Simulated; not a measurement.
# Geometry relaxation, with input and output: H$_{2}$

- system: H$_{2}$
- method: RKS PBE0-D4/def2-TZVP

Figures and captions count atoms from 1; the log counts them from 0 in places.

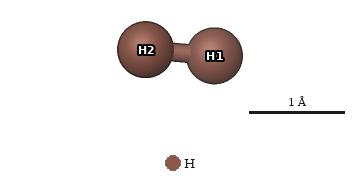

Fig. 1: The input geometry (ball-and-stick view, seen at a tilt; atoms are numbered from 1 in the order of the input). Bond lengths as drawn: H–H 0.75 Å.

### Key numbers

```json
{"quantity": "outcome", "value": "converged"}
{"quantity": "total energy", "value": "−31.7903 eV"}
{"quantity": "mean-field energy", "value": "−31.7887 eV"}
{"quantity": "dispersion energy", "value": "−0.0016 eV"}
{"quantity": "SCF solution under orbital rotations", "value": "stable"}
{"quantity": "largest force (length of the vector) at the end", "value": "under 0.001 eV/Å"}
{"quantity": "dipole moment", "value": "0.00 D"}
{"quantity": "hardware", "value": "2 threads of Arm Neoverse V1, 23 GiB of memory available, shared host"}
{"quantity": "peak memory", "value": "0.39 GiB"}
```

### The input
```yaml
crystal:
  periodic: [false, false, false]
  atoms:
    - {symbol: H, position_ang: [0.988219, 1.717641, -0.732083]}
    - {symbol: H, position_ang: [1.158344, 1.759795, -0.006375]}
basis:
  gaussian: {orbitals: def2-TZVP}
hamiltonian: {xc: pbe0, dispersion: d4}
relax: {f_tol: 0.005, max_steps: 200}
```

Run as:
```bash
dft run in.yaml --threads 2 --pin off --events-out ev --progress --plain --max-ram 4352MiB
```

### The program's output
```
Functional definition: PBE0
  name "PBE0"
  cite "Adamo & Barone, J. Chem. Phys. 110, 6158 (1999) doi:10.1063/1.478522"
  cite "Perdew, Burke & Ernzerhof, Phys. Rev. Lett. 77, 3865 (1996) doi:10.1103/PhysRevLett.77.3865"
  parent pbe
  parameter a = 0.25
  parameter kappa = 0.804
  parameter beta = 0.06672455060314922
  exchange = (1 - a)*pbe_x(kappa = kappa, mu = beta*pi^2/3) + a*exact_x
  correlation = pbe_c(beta = beta)
88 factors; their error is unknown
mean field evaluation 1: about -31.7044 eV, gradient 5.1e0 eV
mean field evaluation 2: about -31.7888 eV, gradient 7.4e-1 eV
mean field evaluation 4: about -31.7886 eV, gradient 6.0e-2 eV
mean field evaluation 8: about -31.7886 eV, gradient 1.7e-5 eV
mean field -31.78864885 eV, -1.1682112980 hartree, gradient 1.7e-5 eV, S^2 0.000000; 0 other end points of the search recorded, 0 dependent functions left out
the calculation of the forces begins
reference -31.78866471 eV, -1.1682118811 hartree; 1, 1 occupied and 11, 11 virtual orbitals, 88 factors
relax step   1: F+E_penalty+E_count = -31.79025554 eV  Δ(F+E_penalty+E_count) = +0.000e0 eV  max|allowed force component| = 1.600e-2 eV/Å  Δτ_max = 0.0000 Å  (15 SCF iters, accepted)
these checks for a lower state are left out or cut short: starts, cluster_reference, orbital_swaps, neighbouring_geometries, increment
88 factors; their error is unknown
mean field -31.78865275 eV, -1.1682114415 hartree, gradient 1.9e-5 eV, S^2 0.000000; 0 other end points of the search recorded, 0 dependent functions left out
the calculation of the forces begins
reference -31.78866862 eV, -1.1682120245 hartree; 1, 1 occupied and 11, 11 virtual orbitals, 88 factors
relax step   2: F+E_penalty+E_count = -31.79025930 eV  Δ(F+E_penalty+E_count) = -3.756e-6 eV  max|allowed force component| = 4.118e-4 eV/Å  Δτ_max = 0.0002 Å  (11 SCF iters, accepted)
88 factors; their error is unknown
mean field evaluation 16: about -31.7887 eV, gradient 1.9e-5 eV
mean field -31.78865275 eV, -1.1682114415 hartree, gradient 1.9e-5 eV, S^2 0.000000; 1 other end points of the search recorded, 0 dependent functions left out
the calculation of the forces begins
reference -31.78866862 eV, -1.1682120245 hartree; 1, 1 occupied and 11, 11 virtual orbitals, 88 factors
Total energy: -31.79027516 eV, -1.1682710639 hartree
Atom 0 at     0.988270     1.717654    -0.731867 Å, force     0.000097     0.000024     0.000412 eV/Å
Atom 1 at     1.158293     1.759782    -0.006591 Å, force    -0.000097    -0.000024    -0.000412 eV/Å
Dipole moment:    -0.000000    -0.000000     0.000000 e Å
```

### Trajectory as extended XYZ (Å, eV, eV/Å), 2 frames, from step=1 to step=2
```
2
Properties=species:S:1:pos:R:3:forces:R:3 step=1 energy=-31.79026
H     0.9882    1.7176   -0.7321    0.0038   0.0009   0.0160
H     1.1583    1.7598   -0.0064   -0.0038  -0.0009  -0.0160
2
Properties=species:S:1:pos:R:3:forces:R:3 step=2 energy=-31.79026
H     0.9883    1.7177   -0.7319    0.0001   0.0000   0.0004
H     1.1583    1.7598   -0.0066   -0.0001   0.0000  -0.0004
```

The PBE0-D4/def2-TZVP relaxation behind this (2 atoms in its input) took 0.15 s of wall time on 2 threads of Arm Neoverse V1. The machine was shared, so the time is rough. The program was a development build.
